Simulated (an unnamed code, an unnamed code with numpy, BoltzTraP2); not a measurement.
# CuCl: |S| of holes against n = N_ionised, fitted and tested on a withheld row

System: CuCl, 2 Cu and 2 Cl in the cell, space group P6_3mc. Cell as run: a = 3.716, b = 3.716, c = 6.184 Å, angles 90.0, 90.0, 120.0°, 4 atoms. From the study “What limits the mobility in CuCl”.

Method: DFT PBEsol, scalar-relativistic, plane waves, PAW (unnamed code). Settings shared by all rows: cutoff 420 eV. The relaxation-time mobilities include in-scattering, computed again from the inputs after a first pass without it. The continuum model cannot tell whether a carrier traps itself on a few atoms, as holes do in many halides and oxides. Two models stand side by side: the polaron model dresses the carrier and counts polar modes alone, while the relaxation-time model keeps the bare mass and adds acoustic and impurity scattering, so their mobilities need not agree. Hellwarth's formula also reads low where kT is well under the phonon energy, by about 3kT/2ħω. These are closed-form models on parabolic, isotropic bands, good for trends.

Parabolic valleys; elastic rates added, polar scattering with in-scattering (Rode's ladder).

Results; the value marked ? is withheld:

```tsv
n = N_ionised (cm⁻³)	|S| of holes (μV/K)
1.000e15	1220
1.000e16	?
1.000e17	827
1.000e18	641
1.000e19	457
1.000e20	256
```

Fit the rows given and predict the |S| of holes at n = N_ionised = 1.000e16 cm⁻³.

**Law.** For a non-degenerate semiconductor the Seebeck coefficient moves by (k/e) ln 10 = 198 μV/K for each decade of carriers, a straight line in log10 n. Only rows with |S| over 200 μV/K (a picked bound, near the onset of degeneracy) and past any maximum of |S| are used. In symbols, S = c0 + c1 log10 n, with |S| of holes in μV/K.

**Fit.** Least squares on 5 rows: the means are 17.8 for log10 n and 680.2 for the value; the sums about the means are Sxx = 14.8 and Sxy = -2837.8. So c1 = Sxy/Sxx = -191.74 and c0 = 680.2 − c1 × 17.8 = 4093.23.

```tsv
n = N_ionised (cm⁻³)	log10 n	computed	fit	computed − fit
1.000e15	15	1220	1217.1	2.9
1.000e17	17	827	833.7	-6.7
1.000e18	18	641	641.9	-0.9
1.000e19	19	457	450.2	6.8
1.000e20	20	256	258.4	-2.4
```

The slope is -192 μV/K a decade, 97 % of the non-degenerate 198.

**Prediction.** At n = N_ionised = 1.000e16 cm⁻³, log10 n = 16, so the law predicts 1025.4 μV/K. The computed value is 1022 μV/K, 3.4 below the prediction (0.3 % of it). The row lies between fitted rows, so this is an interpolation. The miss is smaller than the rms residual of the fit, 4.6.

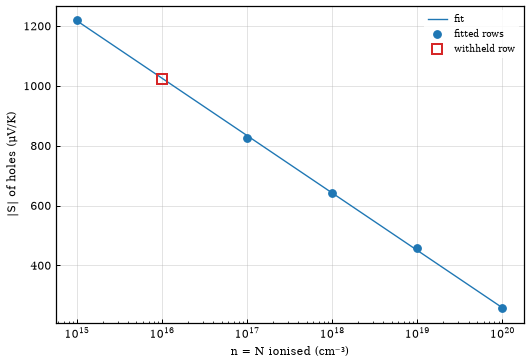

The rows, the fitted law and the withheld row.

Measured cost of this study's runs, whether or not they are used above (PBEsol, CuCl, 4 atoms), all on 2 threads of Intel Xeon 6975P-C (Granite Rapids), shared host:

| program | run | k-mesh | cutoff | dense mesh | runs | wall time |
| --- | --- | --- | --- | --- | --- | --- |
| unnamed code | SCF | 6×6×4 | 420 eV | – | 1 | 1.7 s |
| unnamed code | cell relaxation | 12×12×6 | 420 eV | – | 3 | 8.8 to 29 s each |
| unnamed code | SCF | 12×12×6 | 420 eV | – | 1 | 4.3 s |
| unnamed code | SCF, dense-mesh levels and bands, from a saved state | 12×12×6 | 420 eV | 18×18×10 | 1 | 12 s |
| unnamed code | SCF and states at listed k-points, from a saved state | 12×12×6 | 420 eV | – | 1 | 7.6 s |
| BoltzTraP2 | BoltzTraP2 interpolation and integration | – | – | 18×18×10 | 1 | 4.4 s |
| unnamed code | relaxation of atoms and states at listed k-points | 9×9×6 | 420 eV | – | 6 | 5.2 to 26 s each |
| unnamed code | DFPT phonons | 12×12×6 | 420 eV | – | 1 | 2.7 min |

[Launcher and loader lines and one remark on files are left out of these logs.]

[Logs are printed without paths, hosts, clocks, repeated set-up lines and the standing remarks that a program may print on its own settings, such as how far it seeks lower states.]

[Hosts, paths, dates, database ids (printed as entryN), source tags and the programs' standing remarks are cut or masked in the printed files.]
